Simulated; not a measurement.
## Al: geometry relaxation

System: Al (R-3m, 1 atom in the cell).
Method: DFT r2SCAN, scalar-relativistic, plane waves, PAW, no spin polarisation.

The structure derives from an entry of the Crystallography Open Database. It belongs to a series of runs on one base structure; here: film's bulk on the substrate's plane, third vector and atoms relaxed. Figures and captions count atoms from 1; the log counts them from 0 in places.

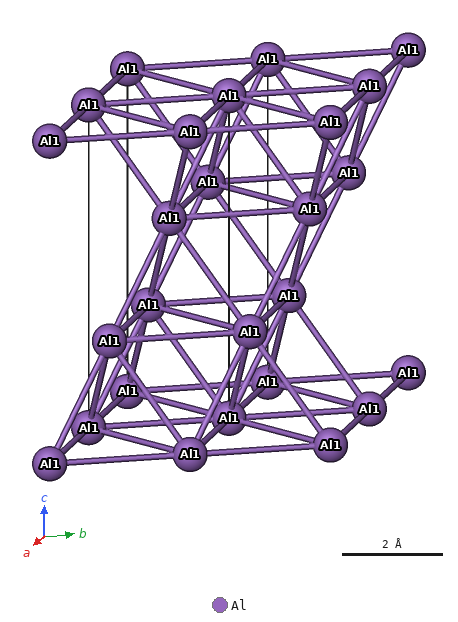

Figure 1. The input geometry (ball-and-stick view of the cell 3 times as large as that of the calculation, set on its symmetry axes, repeated 2 × 2 × 1, seen slightly off an axis; atoms are numbered from 1 in the order of the input). An atom can appear more than once, as a periodic image.

**Results in brief**

| quantity | value |
| --- | --- |
| outcome | converged |
| space group (tolerance 0.01 Å) | R-3m (166) |
| electrons treated | 3 |
| free energy | −540.4094 eV |
| Fermi energy | 8.009 eV |
| gap on the k-point mesh | none (metallic) |
| pressure | −2.78 GPa |
| final volume | 16.50 Å³ |
| largest force (length of the vector) at the end | under 0.001 eV/Å |
| final cell | a = 2.902 Å, b = 2.902 Å, c = 2.814 Å, α = 90.00°, β = 59.02°, γ = 120.00° |
| hardware | 2 threads of Intel Xeon (Sapphire Rapids), 32 GiB of memory available, shared host |
| wall time | 12 s (CPU time 23 s) |
| peak memory | 0.52 GiB |

**Notes**

The program warns: the k-point mesh lowers the symmetry that the run can use.

**The input**
```yaml
crystal:
  lattice:
    - [2.902075847, 0.0, 0.0]
    - [-1.4510379235, 2.5132714072, 0.0]
    - [1.4510379235, 0.8377571357, 2.2294161529]
  atoms:
    - { symbol: Al, position: [0.0, 0.0, 0.0] }
basis:
  ecutwfc: 500
kpoints:
  mp_grid: { grid: [12, 12, 15] }
hamiltonian:
  xc: r2scan
scf:
  occupations: { method: gaussian, width: 0.1 }
output:
  forces: true
  stress: true
  eigenvalues: true
relax:
  adjacent_minimum: "off"
  f_tol: 0.01
  max_steps: 50
  cell: { fix: [a, b, gamma], stress_tol: 0.1 }
```

Run as:
```bash
dft run input.yaml --threads 2 --pin off --max-ram 5120MiB --backend cpu --events-out ev --progress --plain --runs-dir out
```

**The program's output**
```
Warning: crystal.symmetry: narrowed to the stabiliser of the k-point mesh — unitary ops 12 → 4; excluded 8 operations that carry a point of the 12×12×15 mesh (shift [0, 0, 0]) off the mesh (the run samples exactly the mesh kpoints.mp_grid names, as under crystal.symmetry.detect: false, and its converged state has the mesh's symmetry, not the crystal's; ε∞, the Born charges and the force constants of a linear response (`dielectric:` by the response, `phonons.method: dfpt`) are averaged over those of the crystal's operations that the state keeps within a tolerance, where `mesh_tensors`, `unaveraged_element` or `gamma_mean_max_change_ev_ang2` stands beside them; a row that `dielectric.field_direction` solves alone is averaged likewise, with nothing beside; a Γ-centred mesh of equal divisions is mapped onto itself by every operation and keeps the whole group, as does a half-shifted one under kpoints.further_shifts: images)
Engine: dft, x86_64-unknown-linux-gnu
Pseudopotentials: kind: paw
Pseudopotential: Al, paw, valence charge 3, recommended cutoff 500 eV (meta_gga), Al.paw
Functional definition: r2SCAN
  parameter k0 = 0.174
  parameter k1 = 0.065
  parameter a1 = 4.9479
  exchange = r2scan_x(k0 = k0, k1 = k1, a1 = a1)
  correlation = r2scan_c
Crystal: 1 atoms, lattice volume = 16.261 Å³
Basis set: ecut = 500 eV, 393 PW (Γ), exchange–correlation on 96×96×96 points (64 copies of the dense FFT grid, shifted against one another)
Bands: 6, of which v1, the nominal top of the filled ones, is band 2 counted from 1 (1 counted from 0)
Symmetry: 4 space group operations
k-points: 589 of 2160
Non-local potential: Al, projectors of the file, l = 0: 2, l = 1: 2, l = 2: 1
PAW form: soft (Blöchl's): semilocal exchange-correlation on the pseudo side does not see the compensation charge
PAW frozen core: Al, regenerated for the run's functional (the file was generated under x = pbe(κ = 0.804, μ = 0.2195149727645171), c = pbe(β = 0.06672455060314922))
PAW one-centre angular grid: Al, 302 points (default); XC on 160 Gauss nodes
Initial density: superposition of atomic densities (neutral atoms: chi_scale 0, normalization atom), corrected by the library's trained network
Initial wavefunctions: pseudopotential atomic-orbital guess
Functional: x = r2scan, c = r2scan; τ floored in thin density (d = 2e-4 eV/Å³)
SCF iter   1: F=—  HF=-540.399969 eV  |F-HF|=—  |Δ(HF+E_count)|=         —  Δρ=3.35e-3  dr2=2.02e-3  dr2_τ=4.55e-3  ethr=1.77e-3  ⟨swp⟩=4.8  Hψ=30841  notcnv=0
preconditioner: auto → none  [metal: Δε(μ)=0.025 eV  Ē_g=14.244 eV  σ=0.100 eV  W_gap=0.14  n_scr=0 (ndim 8)  ℏωp=15.9 eV  f_vac=0.000  D(μ)=0.28/eV (n_scr^D=0)]
SCF iter   2: F=—  HF=-540.407638 eV  |F-HF|=—  |Δ(HF+E_count)|=   7.67e-3  Δρ=2.27e-3  dr2=9.27e-4  dr2_τ=2.47e-6  ethr=6.72e-5  ⟨swp⟩=2.0  Hψ=11515  notcnv=0  defer=266
SCF iter   3: F=—  HF=-540.407583 eV  |F-HF|=—  |Δ(HF+E_count)|=   5.46e-5  Δρ=1.05e-3  dr2=1.93e-4  dr2_τ=5.70e-7  ethr=3.09e-5  ⟨swp⟩=1.0  Hψ=3268  notcnv=0  defer=266
SCF iter   4: F=—  HF=-540.407573 eV  |F-HF|=—  |Δ(HF+E_count)|=   1.07e-5  Δρ=3.57e-4  dr2=2.14e-5  dr2_τ=3.12e-8  ethr=6.44e-6  ⟨swp⟩=1.0  Hψ=3268  notcnv=0  defer=266
SCF iter   5: F=—  HF=-540.407572 eV  |F-HF|=—  |Δ(HF+E_count)|=   3.63e-7  Δρ=6.43e-5  dr2=6.75e-7  dr2_τ=8.50e-10  ethr=7.12e-7  ⟨swp⟩=1.0  Hψ=3268  notcnv=0  defer=266
SCF iter   6: F=-540.407572 eV  HF=-540.407572 eV  |F-HF|=1.17e-9  |Δ(HF+E_count)|=   4.41e-8  Δρ=7.57e-6  dr2=9.31e-9  dr2_τ=1.60e-11  ethr=3.33e-9  ⟨swp⟩=5.8  Hψ=18185  notcnv=0
SCF 1 converged in 6 iterations: F = -540.407572 eV  dr2 = 9.31e-9
  greatest PAW one-centre occupation: 0.437 electrons in one spin orbital (limit 2), on the Al atom at site 0 (counted from 0), in its partial waves of l = 0
relax step   1: F+E_penalty+E_count = -540.40757225 eV  Δ(F+E_penalty+E_count) = +0.000e0 eV  max|allowed force component| = 0.000e0 eV/Å  Δτ_max = 0.0000 Å  P = -1.417 GPa  Ω = 16.261 Å³  fix = [a, b, gamma]  reactions: a -4.056, b -2.674 GPa; gamma +0.798 GPa/rad  (6 SCF iters, dr2 threshold 1.00e-7 eV, accepted)
Crystal: 1 atoms, lattice volume = 16.465 Å³
Basis set: ecut = 500 eV, 411 PW (Γ), exchange–correlation on 96×96×96 points (64 copies of the dense FFT grid, shifted against one another)
Initial density: handed on by an earlier stage of this run
Initial wavefunctions: those handed on with the density
iter 1 solved again at ethr=2.41e-6 eV; its pass at ethr=3.10e-3 eV (dr2=7.23e-5 eV) is discarded
SCF iter   1: F=—  HF=-540.409396 eV  |F-HF|=—  |Δ(HF+E_count)|=         —  Δρ=6.17e-4  dr2=6.97e-5  dr2_τ=1.40e-5  ethr=2.41e-6  ⟨swp⟩=2.4  Hψ=35919  notcnv=0
preconditioner: auto → none  [metal: Δε(μ)=0.029 eV  Ē_g=14.135 eV  σ=0.100 eV  W_gap=0.16  n_scr=0 (ndim 8)  ℏωp=15.9 eV  f_vac=0.000  D(μ)=0.27/eV (n_scr^D=0)]
SCF iter   2: F=—  HF=-540.409379 eV  |F-HF|=—  |Δ(HF+E_count)|=   1.70e-5  Δρ=2.93e-4  dr2=1.54e-5  dr2_τ=5.69e-8  ethr=2.32e-6  ⟨swp⟩=2.0  Hψ=4400  notcnv=0
SCF iter   3: F=-540.409373 eV  HF=-540.409372 eV  |F-HF|=2.58e-8  |Δ(HF+E_count)|=   6.26e-6  Δρ=1.43e-5  dr2=2.27e-8  dr2_τ=1.42e-9  ethr=3.33e-9  ⟨swp⟩=3.9  Hψ=15931  notcnv=0
SCF 2 converged in 3 iterations: F = -540.409373 eV  dr2 = 2.27e-8
  greatest PAW one-centre occupation: 0.436 electrons in one spin orbital (limit 2), on the Al atom at site 0 (counted from 0), in its partial waves of l = 0
relax step   2: F+E_penalty+E_count = -540.40937250 eV  Δ(F+E_penalty+E_count) = -1.800e-3 eV  max|allowed force component| = 0.000e0 eV/Å  Δτ_max = 0.0000 Å  P = -2.576 GPa  Ω = 16.465 Å³  energy of the carried Pulay correction = -4.021e-6 eV  fix = [a, b, gamma]  reactions: a -4.955, b -3.160 GPa; gamma +1.036 GPa/rad  (3 SCF iters, dr2 threshold 1.00e-7 eV, accepted)
Crystal: 1 atoms, lattice volume = 16.503 Å³
iter 1 solved again at ethr=8.85e-8 eV; its pass at ethr=3.10e-3 eV (dr2=2.66e-6 eV) is discarded
SCF iter   1: F=—  HF=-540.409424 eV  |F-HF|=—  |Δ(HF+E_count)|=         —  Δρ=1.19e-4  dr2=2.56e-6  dr2_τ=4.78e-7  ethr=8.85e-8  ⟨swp⟩=2.5  Hψ=33641  notcnv=0
preconditioner: auto → none  [metal: Δε(μ)=0.025 eV  Ē_g=14.112 eV  σ=0.100 eV  W_gap=0.14  n_scr=0 (ndim 8)  ℏωp=15.8 eV  f_vac=0.000  D(μ)=0.28/eV (n_scr^D=0)]
SCF iter   2: F=—  HF=-540.409422 eV  |F-HF|=—  |Δ(HF+E_count)|=   1.38e-6  Δρ=5.49e-5  dr2=5.41e-7  dr2_τ=2.25e-9  ethr=8.54e-8  ⟨swp⟩=2.0  Hψ=4379  notcnv=0
SCF iter   3: F=-540.409422 eV  HF=-540.409422 eV  |F-HF|=8.66e-10  |Δ(HF+E_count)|=   2.23e-7  Δρ=2.99e-6  dr2=9.31e-10  dr2_τ=4.39e-11  ethr=3.33e-9  ⟨swp⟩=3.0  Hψ=10976  notcnv=0
SCF 3 converged in 3 iterations: F = -540.409422 eV  dr2 = 9.31e-10
relax step   3: F+E_penalty+E_count = -540.40942201 eV  Δ(F+E_penalty+E_count) = -4.951e-5 eV  max|allowed force component| = 0.000e0 eV/Å  Δτ_max = 0.0000 Å  P = -2.778 GPa  Ω = 16.503 Å³  energy of the carried Pulay correction = -4.763e-6 eV  fix = [a, b, gamma]  reactions: a -5.104, b -3.246 GPa; gamma +1.073 GPa/rad  (3 SCF iters, dr2 threshold 1.00e-7 eV, accepted)
Initial wavefunctions: pseudopotential atomic-orbital guess (no wavefunctions were taken with the density)
iter 1 solved again at ethr=4.25e-10 eV; its pass at ethr=3.10e-3 eV (dr2=1.27e-8 eV) is discarded
SCF iter   1: F=—  HF=-540.409426 eV  |F-HF|=—  |Δ(HF+E_count)|=         —  Δρ=9.01e-6  dr2=1.24e-9  dr2_τ=2.36e-10  ethr=4.25e-10  ⟨swp⟩=3.3  Hψ=42428  notcnv=0
SCF iter   2: F=—  HF=-540.409426 eV  |F-HF|=—  |Δ(HF+E_count)|=   2.87e-8  Δρ=4.51e-6  dr2=2.92e-10  dr2_τ=1.89e-10  ethr=4.12e-11  ⟨swp⟩=2.3  Hψ=4418  notcnv=0
SCF iter   3: F=-540.409426 eV  HF=-540.409426 eV  |F-HF|=4.89e-12  |Δ(HF+E_count)|=   9.67e-9  Δρ=1.07e-7  dr2=5.17e-13  dr2_τ=9.55e-14  ethr=1.33e-12  ⟨swp⟩=2.5  Hψ=12844  notcnv=0
SCF 4 converged in 3 iterations: F = -540.409426 eV  dr2 = 5.17e-13
relax step   4: F+E_penalty+E_count = -540.40942609 eV  Δ(F+E_penalty+E_count) = -4.077e-6 eV  max|allowed force component| = 0.000e0 eV/Å  Δτ_max = 0.0000 Å  P = -2.778 GPa  Ω = 16.503 Å³  fix = [a, b, gamma]  reactions: a -5.105, b -3.246 GPa; gamma +1.073 GPa/rad  stress off target by 3.66e-2 GPa on what of the cell is left free  SCF on the basis re-selected at this cell (its energy is not comparable with the rows above)  (3 SCF iters)
```

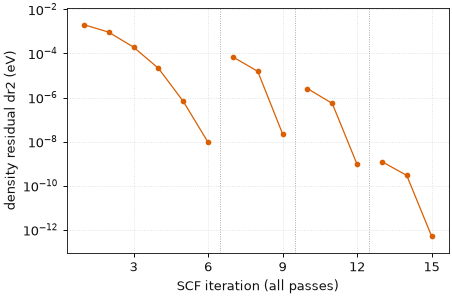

Figure 2. Convergence of the self-consistent field: density residual dr2 against the SCF iteration. The dotted lines part the SCF passes of the relaxation: geometry steps, rejected trials and re-solves on a re-selected basis. The passes take 6, 3, 3 and 3 iterations.

```
basis re-selected at this cell: Δ(F+E_penalty+E_count) = -4.077e-6 eV, ΔP = -0.001 GPa vs the last step (what re-selecting the basis moved, of the pressure what is left beyond the Pulay correction that the steps carried, after the strain that the cell walked since its last selection, with what the two solves' SCF thresholds leave and, on support functions, any second-order correction that the steps lacked; it is no measure of the basis error at this ecutwfc). This SCF's stress stands 3.66e-2 GPa from its target on what of the cell is left free (relax.cell.stress_tol is 1.00e-1 GPa) and its largest allowed force component is 0.00e0 eV/Å (relax.f_tol is 1.00e-2 eV/Å): within both
SCF converged after 3 iterations
Free energy (F): -540.409426 eV
Harris-Foulkes:  -540.409426 eV  (|F-HF|=4.89e-12)
Internal energy: -540.408049 eV  (E = F + TS)
E sigma→0 (E₀):  -540.408738 eV
Entropy (-TS):   -0.001377 eV (-1.377 meV/atom)
Fermi energy:    8.008572 eV
--- Per-component energies (eV) ---
  E_band       = 9.758292
  E_kinetic    = 22.964660
  E_local      = 10.227837  (includes V_loc(G=0)·N_el)
  E_nonlocal   = 9.553193
  E_hartree    = 0.120467
  E_xc         = -36.664713
  E_vxc        = -31.089294  (∫ρ·V_xc dr)
  E_paw        = -473.059766  (= ΣΔE_a)
  E_vpaw       = -3.360846  (= ΣTr[D̂ρ^β])
  E_aug_tail   = -0.000001  (compensation charges beyond the density's cutoff)
  E_vtau       = 1.221809  (kinetic-family band-sum trace: ∫τ·v_τ [+ j·A + Jᵃ·Aᵃ] dr)
  E_ewald      = -73.489618
  E_core_change = -0.060108  (= ΣΔE_core)
  E_smearing   = -0.001377  (= −TS)
  E_closure    = 0.000000  (closes the sum)
  Σ components = -540.409426   (vs F -540.409426, Δ=0.00e0)
--- Forces (eV/Å), atoms counted from 1 ---
  atom   1  Al     0.00000000     0.00000000     0.00000000
  max |Σ_I F_I| component: 0.00e0 eV/Å
--- Stress (GPa, compression-positive) ---
       -4.234520      -0.102156      -0.021111
       -0.102156      -4.116560      -0.012189
       -0.021111      -0.012189       0.015898
  P = ⅓ Tr σ = -2.7784 GPa (-27.784 kbar)
--- Band table (eV; the first three rows and the last of 589) ---
  k-point 0: bands = ["-3.8664", "20.7366", "20.7508", "22.2445", "22.6433", "22.6717"]
  k-point 1: bands = ["-3.7300", "20.3099", "20.3225", "20.4594", "23.2956", "23.3241"]
  k-point 2: bands = ["-3.3216", "17.5865", "19.6577", "19.6684", "23.2524", "24.5898"]
  k-point 588: bands = ["2.7241", "3.4781", "19.0865", "20.0379", "20.7268", "20.9641"]
--- Relaxed structure (3 steps of the walk, 3 accepted, 1 SCFs on fresh bases) ---
  F+E_penalty+E_count = -540.40942609 eV   max|allowed force component| = 0.000e0 eV/Å   (the final SCF, on the basis selected at the relaxed cell)
  cell:  # Å, volume = 16.5034 Å³
    - [2.9020752620995367, -3.376887012792173e-7, -0.0018425017386162288]
    - [-1.4510379234967743, 2.5132714072056093, 1.8788759309974365e-11]
    - [1.4496220973919545, 0.8369397081355535, 2.261464246457633]
  atoms:
    - { symbol: Al, position: [0.0, 0.0, 0.0] }
```

**Trajectory as extended XYZ (Å, eV, eV/Å), 4 frames, from step=1 to step=4**
```
1
Lattice="2.9021 0.0000 0.0000 -1.4510 2.5133 0.0000 1.4510 0.8378 2.2294" Properties=species:S:1:pos:R:3:forces:R:3 step=1 energy=-540.40757 pressure_GPa=-1.42
Al    0.0000    0.0000    0.0000    0.0000   0.0000   0.0000
1
Lattice="2.9021 0.0000 -0.0011 -1.4510 2.5133 0.0000 1.4502 0.8373 2.2568" Properties=species:S:1:pos:R:3:forces:R:3 step=2 energy=-540.40937 pressure_GPa=-2.58
Al    0.0000    0.0000    0.0000    0.0000   0.0000   0.0000
1
Lattice="2.9021 0.0000 -0.0018 -1.4510 2.5133 0.0000 1.4496 0.8369 2.2615" Properties=species:S:1:pos:R:3:forces:R:3 step=3 energy=-540.40942 pressure_GPa=-2.78
Al    0.0000    0.0000    0.0000    0.0000   0.0000   0.0000
1
Lattice="2.9021 0.0000 -0.0018 -1.4510 2.5133 0.0000 1.4496 0.8369 2.2615" Properties=species:S:1:pos:R:3:forces:R:3 step=4 energy=-540.40943 pressure_GPa=-2.78
Al    0.0000    0.0000    0.0000    0.0000   0.0000   0.0000
```
